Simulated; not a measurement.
# Rb: electrical resistivity against temperature

Rb in the tetragonal space group I4/mmm, a = 5.640 Å and c = 5.445 Å. Computed with PBEsol: phonons by linear response on 3 × 3 × 3 wavevectors and couplings interpolated to a 16 × 16 × 16 mesh, at the computed lattice constants.

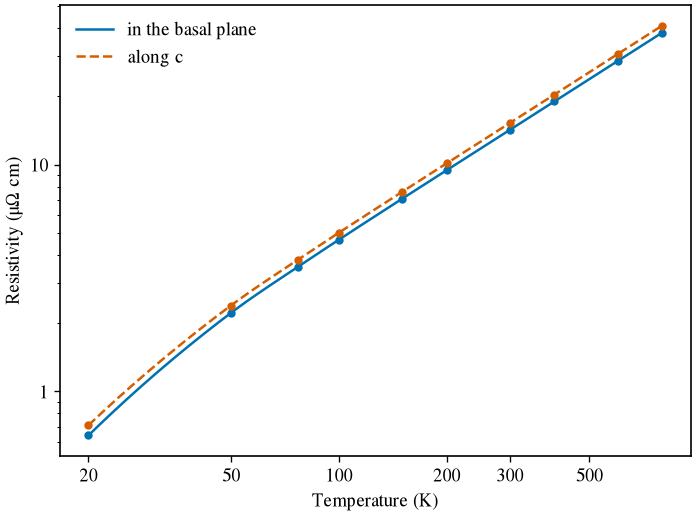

At 300 K scattering by phonons gives 14.2 μΩ cm in the basal plane and 15.2 μΩ cm along c. Above room temperature the resistivity in the basal plane rises as T to the power 1.01, in proportion to T, as the number of phonons does. Between the two finest meshes of electron states the mean over directions at 300 K still changes by 7 %. Impurities, defects and surfaces, which add to the resistivity of a real sample, are left out.

This is not the usual form of Rb, which has the space group Im3̄m.

Cost of the run (DFPT phonons and electron-phonon coupling, PBEsol, Rb, 1 atom, k-mesh 9×9×9, cutoff 420 eV, q-mesh 3×3×3, dense mesh 16×16×16): 4.1 min of wall time on 4 threads of Arm Neoverse V2, shared host.
